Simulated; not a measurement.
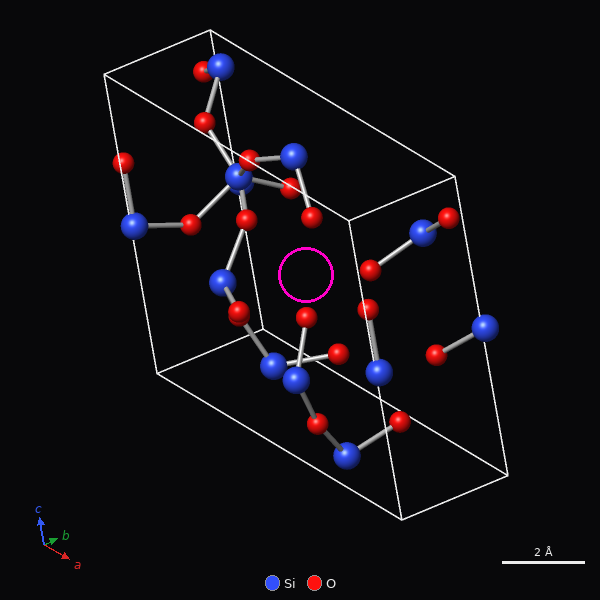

The image is a ball-and-stick drawing of a crystal, viewed slightly off an axis. Atoms at the boundary of the supercell (the box) are drawn once for each face, edge or corner they touch. The host is SiO₂, in a cell of 24 sites, and the cell carries a charge of -3. A ring marks the defect's site.

### What defect is present?

A silicon vacancy. Around the empty site lie four O at about 2.0 to 2.2 Å.

The calculation used DFT PBE, scalar-relativistic, plane waves, PAW, with 420 eV cutoff, k-point mesh 2×2×2, Gaussian smearing of 0.01 eV, collinear spins.

### Does the calculation give a net moment?

Yes, 1.0 μB in the cell.

The atoms were relaxed in the host's cell with DFT PBE, scalar-relativistic, plane waves, PAW.

Cost: the PBE relaxation behind this (23 atoms in its input) took 64 s of wall time on 4 threads of Intel Xeon at 2.5 GHz (Skylake/Cascade Lake), with a peak memory of 1.2 GiB. The machine was shared, so the time is rough. The program was a development build.
